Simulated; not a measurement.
**Molecular dynamics of C2H6N2 (part 1 of 2)**

System: C2H6N2, SMILES NC=CN.
Method: RKS BLYP-d3bj/6-31G*.

The geometry comes from this level: PBE0-D4/def2-TZVP. Figures and captions count atoms from 1; the log counts them from 0 in places.

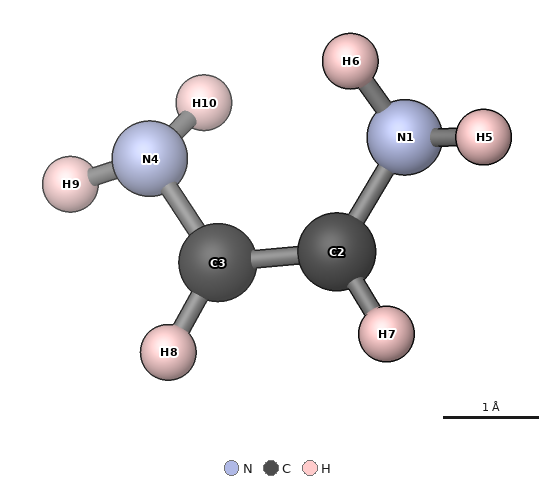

*The starting structure (ball-and-stick view, seen at a tilt; atoms are numbered from 1 in the order of the input).*

Bond lengths as drawn: C–C 1.33 Å, C–H 1.08 Å, C–N 1.40 Å and H–N 1.01 Å.

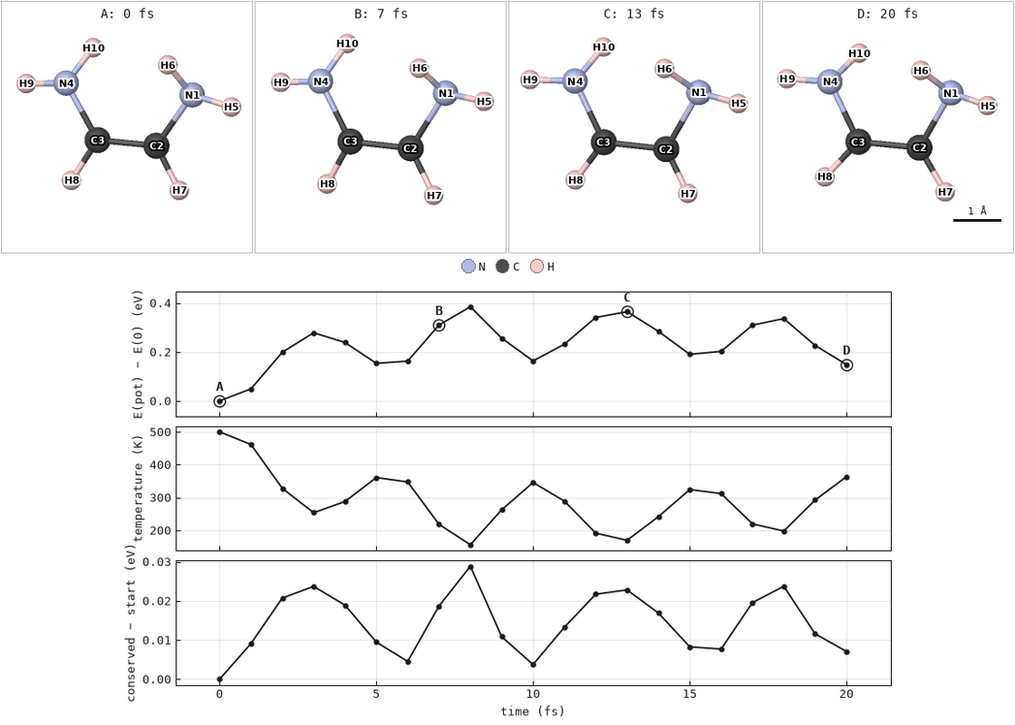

*Frames of the molecular dynamics (ball-and-stick, seen at a tilt) above the curves, on which the letters mark them.*

The trajectory kept here has 21 frames over 20 fs. The temperature starts at 500 K, ranges from 156 to 500 K and averages 268 K over the second half. The potential energy ends 0.148 eV above its first value. The conserved quantity stays within 0.029 eV. After an unweighted best fit of the last frame on the first, the root-mean-square displacement is 0.13 Å.

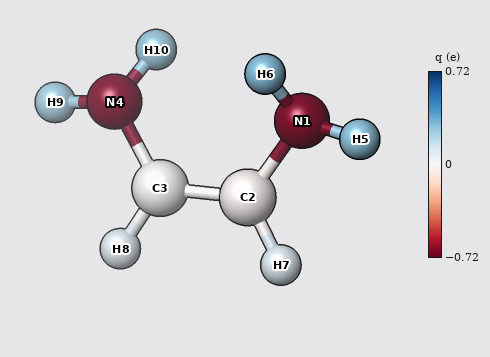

*Mulliken charges, as the colour of each atom (ball-and-stick view, seen at a tilt; atoms are numbered from 1 in the order of the input).*

By element: N −0.69 to −0.68, C −0.02 to 0.00 and H +0.10 to +0.31 e.

The input and output of the run follow.

## Input
```yaml
crystal:
  periodic: [false, false, false]
  atoms:
    - {symbol: N, position_ang: [-0.341233, 0.948105, -1.130543]}
    - {symbol: C, position_ang: [-0.287208, -0.409394, -0.777456]}
    - {symbol: C, position_ang: [0.094889, -0.817037, 0.432816]}
    - {symbol: N, position_ang: [0.534673, 0.077397, 1.421794]}
    - {symbol: H, position_ang: [-0.419747, 1.096541, -2.123991]}
    - {symbol: H, position_ang: [0.449085, 1.470162, -0.771954]}
    - {symbol: H, position_ang: [-0.623111, -1.126129, -1.514673]}
    - {symbol: H, position_ang: [0.125371, -1.872038, 0.669666]}
    - {symbol: H, position_ang: [0.579301, -0.336906, 2.339096]}
    - {symbol: H, position_ang: [-0.028922, 0.918099, 1.458144]}
basis:
  gaussian: {orbitals: "6-31G*"}
hamiltonian: {xc: {name: BLYP}, dispersion: d3bj}
md: {timestep: 1 fs, n_steps: 20, ensemble: nve, temperature: 500, initial_velocities: maxwell_boltzmann, seed: 559}
```

Command:
```bash
dft run in.yaml --threads 2 --pin off --events-out ev --progress --plain --max-ram 4352MiB
```

## What the program printed
```
Functional definition: BLYP
  name "BLYP"
  cite "Becke, Phys. Rev. A 38, 3098 (1988) doi:10.1103/PhysRevA.38.3098"
  cite "Lee, Yang & Parr, Phys. Rev. B 37, 785 (1988) doi:10.1103/PhysRevB.37.785"
  parameter beta = 0.0042
  parameter a = 0.04918
  parameter b = 0.132
  parameter c = 0.2533
  parameter d = 0.349
  exchange = b88_x(beta = beta)
  correlation = lyp_c(a = a, b = b, c = c, d = d)
958 factors; their error is unknown
mean field evaluation 1: about -5136.6304 eV, gradient 7.4e1 eV
mean field evaluation 2: about -5118.8588 eV, gradient 1.1e2 eV
mean field evaluation 4: about -5148.4842 eV, gradient 6.3e0 eV
mean field evaluation 8: about -5148.5722 eV, gradient 1.9e-1 eV
mean field evaluation 16: about -5148.5051 eV, gradient 7.5e-4 eV
mean field -5148.50511635 eV, -189.2040732438 hartree, gradient 1.4e-5 eV, S^2 0.000000; 0 other end points of the search recorded, 0 dependent functions left out
the calculation of the forces begins
reference -5148.50535786 eV, -189.2040821193 hartree; 16, 16 occupied and 56, 56 virtual orbitals, 958 factors
md step     0: t =     0.00 fs  T =   500.0 K  F+E_penalty+E_count = -5148.85515696 eV  E_kin = 0.517040 eV  conserved = -5148.33811696 eV  (28 SCF iters)
these checks for a lower state are left out or cut short: starts, cluster_reference, orbital_swaps, neighbouring_geometries, increment
958 factors; their error is unknown
mean field -5148.45712390 eV, -189.2023095538 hartree, gradient 1.1e-5 eV, S^2 0.000000; 0 other end points of the search recorded, 0 dependent functions left out
[... from here on the field's lines of each further geometry are left out, up to the last ...]
md step     1: t =     1.00 fs  T =   461.4 K  F+E_penalty+E_count = -5148.80620513 eV  E_kin = 0.477159 eV  conserved = -5148.32904618 eV  (30 SCF iters, 3 dispersion substeps)
md step     2: t =     2.00 fs  T =   327.8 K  F+E_penalty+E_count = -5148.65640029 eV  E_kin = 0.339000 eV  conserved = -5148.31740069 eV  (30 SCF iters, 3 dispersion substeps)
md step     3: t =     3.00 fs  T =   253.7 K  F+E_penalty+E_count = -5148.57674462 eV  E_kin = 0.262306 eV  conserved = -5148.31443847 eV  (32 SCF iters, 3 dispersion substeps)
md step     4: t =     4.00 fs  T =   287.7 K  F+E_penalty+E_count = -5148.61674751 eV  E_kin = 0.297528 eV  conserved = -5148.31921974 eV  (32 SCF iters, 3 dispersion substeps)
md step     5: t =     5.00 fs  T =   360.7 K  F+E_penalty+E_count = -5148.70167560 eV  E_kin = 0.373015 eV  conserved = -5148.32866037 eV  (31 SCF iters, 3 dispersion substeps)
md step     6: t =     6.00 fs  T =   347.3 K  F+E_penalty+E_count = -5148.69276616 eV  E_kin = 0.359180 eV  conserved = -5148.33358655 eV  (31 SCF iters, 3 dispersion substeps)
md step     7: t =     7.00 fs  T =   218.1 K  F+E_penalty+E_count = -5148.54495329 eV  E_kin = 0.225513 eV  conserved = -5148.31944044 eV  (31 SCF iters, 3 dispersion substeps)
md step     8: t =     8.00 fs  T =   156.1 K  F+E_penalty+E_count = -5148.47077023 eV  E_kin = 0.161471 eV  conserved = -5148.30929952 eV  (32 SCF iters, 3 dispersion substeps)
md step     9: t =     9.00 fs  T =   262.7 K  F+E_penalty+E_count = -5148.59891359 eV  E_kin = 0.271634 eV  conserved = -5148.32727959 eV  (32 SCF iters, 3 dispersion substeps)
md step    10: t =    10.00 fs  T =   345.6 K  F+E_penalty+E_count = -5148.69180908 eV  E_kin = 0.357426 eV  conserved = -5148.33438261 eV  (31 SCF iters, 3 dispersion substeps)
md step    11: t =    11.00 fs  T =   289.0 K  F+E_penalty+E_count = -5148.62371854 eV  E_kin = 0.298847 eV  conserved = -5148.32487171 eV  (31 SCF iters, 3 dispersion substeps)
md step    12: t =    12.00 fs  T =   191.4 K  F+E_penalty+E_count = -5148.51432303 eV  E_kin = 0.197900 eV  conserved = -5148.31642328 eV  (32 SCF iters, 3 dispersion substeps)
md step    13: t =    13.00 fs  T =   169.7 K  F+E_penalty+E_count = -5148.49078687 eV  E_kin = 0.175460 eV  conserved = -5148.31532643 eV  (32 SCF iters, 3 dispersion substeps)
md step    14: t =    14.00 fs  T =   241.6 K  F+E_penalty+E_count = -5148.57110620 eV  E_kin = 0.249862 eV  conserved = -5148.32124430 eV  (32 SCF iters, 3 dispersion substeps)
md step    15: t =    15.00 fs  T =   324.2 K  F+E_penalty+E_count = -5148.66507993 eV  E_kin = 0.335223 eV  conserved = -5148.32985709 eV  (31 SCF iters, 3 dispersion substeps)
md step    16: t =    16.00 fs  T =   311.9 K  F+E_penalty+E_count = -5148.65296572 eV  E_kin = 0.322532 eV  conserved = -5148.33043375 eV  (31 SCF iters, 3 dispersion substeps)
md step    17: t =    17.00 fs  T =   219.7 K  F+E_penalty+E_count = -5148.54574356 eV  E_kin = 0.227168 eV  conserved = -5148.31857515 eV  (49 SCF iters, 3 dispersion substeps)
md step    18: t =    18.00 fs  T =   197.8 K  F+E_penalty+E_count = -5148.51898676 eV  E_kin = 0.204579 eV  conserved = -5148.31440815 eV  (32 SCF iters, 3 dispersion substeps)
md step    19: t =    19.00 fs  T =   292.3 K  F+E_penalty+E_count = -5148.62877797 eV  E_kin = 0.302220 eV  conserved = -5148.32655818 eV  (31 SCF iters, 3 dispersion substeps)
the calculation of the forces begins
reference -5148.35405125 eV, -189.1985217037 hartree; 16, 16 occupied and 56, 56 virtual orbitals, 958 factors
958 factors; their error is unknown
mean field evaluation 192: about -5118.0946 eV, gradient 1.2e2 eV
mean field -5148.35381157 eV, -189.1985128956 hartree, gradient 1.0e-5 eV, S^2 0.000000; 1 other end points of the search recorded, 0 dependent functions left out
the calculation of the forces begins
reference -5148.35405125 eV, -189.1985217037 hartree; 16, 16 occupied and 56, 56 virtual orbitals, 958 factors
md step    20: t =    20.00 fs  T =   363.4 K  F+E_penalty+E_count = -5148.70687372 eV  E_kin = 0.375834 eV  conserved = -5148.33103998 eV  (49 SCF iters, 3 dispersion substeps)
Total energy: -5148.70711340 eV, -189.2114964985 hartree
Atom 0 at    -0.319040     0.963336    -1.066552 Å, force    -0.332324    -0.283135    -0.009878 eV/Å
Atom 1 at    -0.335774    -0.441554    -0.804600 Å, force     0.405669    -0.702753     0.570992 eV/Å
Atom 2 at     0.114650    -0.848513     0.415645 Å, force     0.006840    -0.351737     0.475411 eV/Å
Atom 3 at     0.522864     0.126005     1.385512 Å, force     0.693445    -0.619596     0.689699 eV/Å
Atom 4 at    -0.293772     1.102449    -2.066120 Å, force    -0.135241     0.307681    -0.690659 eV/Å
Atom 5 at     0.569829     1.304975    -0.705632 Å, force     0.354360     0.478134     0.270612 eV/Å
Atom 6 at    -0.666894    -1.120462    -1.609219 Å, force     0.101484     0.179464     0.416595 eV/Å
Atom 7 at     0.245880    -1.855040     0.813404 Å, force    -0.267163    -0.376940    -0.705091 eV/Å
Atom 8 at     0.617784    -0.234968     2.371010 Å, force    -0.144237     0.098571    -1.213381 eV/Å
Atom 9 at    -0.191920     0.823947     1.395853 Å, force    -0.682832     1.270311     0.195700 eV/Å
Dipole moment:     0.040084    -0.052935     0.022539 e Å
```

## Trajectory as extended XYZ (Å, eV, eV/Å), 21 frames, from step=0 to step=20
```
10
Properties=species:S:1:pos:R:3:forces:R:3 step=0 time_fs=0.0 energy=-5148.85516 temperature=500.0
N    -0.3412    0.9481   -1.1305   -0.5387   0.4433   0.1580
C    -0.2872   -0.4094   -0.7775   -0.1766  -0.2618  -0.6089
C     0.0949   -0.8170    0.4328    0.0358  -0.5756   0.3736
N     0.5347    0.0774    1.4218    0.6566   0.2756   0.0382
H    -0.4197    1.0965   -2.1240   -0.0045   0.1185  -0.5881
H     0.4491    1.4702   -0.7720    0.4849   0.2865   0.1623
H    -0.6231   -1.1261   -1.5147   -0.1257  -0.1986  -0.2763
H     0.1254   -1.8720    0.6697    0.0321  -0.3397   0.1243
H     0.5793   -0.3369    2.3391   -0.0038  -0.2078   0.5622
H    -0.0289    0.9181    1.4581   -0.3601   0.4597   0.0546
10
Properties=species:S:1:pos:R:3:forces:R:3 step=1 time_fs=1.0 energy=-5148.80620 temperature=461.4
N    -0.3421    0.9503   -1.1286    0.7690   1.2241   0.3618
C    -0.2943   -0.4204   -0.7768    0.1019   0.7808  -0.5134
C     0.0998   -0.8214    0.4290   -0.0306  -0.2268   0.5827
N     0.5314    0.0856    1.4203    1.0395  -1.0931   1.3595
H    -0.4088    1.1258   -2.1344    0.0479  -0.1248   0.0308
H     0.4955    1.4884   -0.7549   -0.9378  -0.7188  -0.4633
H    -0.6095   -1.1232   -1.5110   -0.3297  -0.6312  -0.7174
H     0.1120   -1.8756    0.6500    0.1059  -0.4593   0.3112
H     0.5927   -0.3537    2.3731   -0.1368   0.5622  -1.0020
H    -0.0171    0.9257    1.4638   -0.6293   0.6867   0.0502
10
Properties=species:S:1:pos:R:3:forces:R:3 step=2 time_fs=2.0 energy=-5148.65640 temperature=327.8
N    -0.3424    0.9532   -1.1264    1.4629   1.5696   0.2915
C    -0.3012   -0.4307   -0.7765    0.2840   1.5206  -0.5648
C     0.1048   -0.8259    0.4257   -0.1028  -0.0260   0.7717
N     0.5288    0.0931    1.4197    1.1488  -1.7757   2.0084
H    -0.3975    1.1538   -2.1445    0.0732  -0.3665   0.5930
H     0.5329    1.4998   -0.7422   -1.7201  -1.2552  -0.7837
H    -0.5989   -1.1263   -1.5141   -0.4165  -0.8242  -0.9182
H     0.0996   -1.8835    0.6334    0.1688  -0.4115   0.4475
H     0.6048   -0.3651    2.3976   -0.2496   1.0175  -1.8681
H    -0.0112    0.9400    1.4699   -0.6486   0.5515   0.0228
10
Properties=species:S:1:pos:R:3:forces:R:3 step=3 time_fs=3.0 energy=-5148.57675 temperature=253.7
N    -0.3418    0.9573   -1.1240    1.6993   1.5402   0.1755
C    -0.3080   -0.4398   -0.7767    0.3284   1.8118  -0.8624
C     0.1096   -0.8304    0.4231   -0.1847   0.0231   0.9042
N     0.5270    0.0994    1.4205    0.9712  -1.7819   2.0650
H    -0.3854    1.1783   -2.1490    0.0510  -0.5536   0.9075
H     0.5538    1.4991   -0.7371   -1.9835  -1.4191  -0.8511
H    -0.5924   -1.1373   -1.5260   -0.3563  -0.6608  -0.7445
H     0.0888   -1.8954    0.6210    0.2236  -0.2039   0.5276
H     0.6145   -0.3668    2.4042   -0.3081   1.1583  -2.0835
H    -0.0116    0.9595    1.4763   -0.4407   0.0859  -0.0384
10
Properties=species:S:1:pos:R:3:forces:R:3 step=4 time_fs=4.0 energy=-5148.61675 temperature=287.7
N    -0.3399    0.9624   -1.1214    1.5689   1.1803   0.1199
C    -0.3145   -0.4475   -0.7775    0.2879   1.7336  -1.2932
C     0.1143   -0.8349    0.4211   -0.2796  -0.0062   0.9442
N     0.5259    0.1045    1.4227    0.6280  -1.3474   1.5784
H    -0.3729    1.1975   -2.1448   -0.0172  -0.6515   0.9029
H     0.5558    1.4849   -0.7401   -1.8120  -1.2847  -0.7051
H    -0.5893   -1.1547   -1.5451   -0.2058  -0.2334  -0.2852
H     0.0802   -1.9092    0.6137    0.2718   0.0864   0.5604
H     0.6213   -0.3574    2.3908   -0.2939   1.0010  -1.7023
H    -0.0161    0.9798    1.4822   -0.1482  -0.4781  -0.1199
10
Properties=species:S:1:pos:R:3:forces:R:3 step=5 time_fs=5.0 energy=-5148.70168 temperature=360.7
N    -0.3370    0.9684   -1.1188    0.9804   0.4571   0.1079
C    -0.3207   -0.4537   -0.7794    0.2519   1.4921  -1.6289
C     0.1188   -0.8394    0.4199   -0.3867  -0.0147   0.8744
N     0.5252    0.1086    1.4261    0.2330  -0.6689   0.4543
H    -0.3605    1.2105   -2.1319   -0.1179  -0.6451   0.5753
H     0.5404    1.4584   -0.7499   -1.1265  -0.8372  -0.3216
H    -0.5882   -1.1742   -1.5669   -0.0519   0.2505   0.2364
H     0.0742   -1.9222    0.6117    0.3123   0.3604   0.5599
H     0.6253   -0.3384    2.3611   -0.1857   0.5117  -0.6588
H    -0.0221    0.9955    1.4871    0.0912  -0.9059  -0.1990
```

Time and hardware: the run behind this (10 atoms in its input) took 20 s (wall time) on 2 threads of Intel Xeon Platinum 8375C. The host was shared, and the program was a development build.
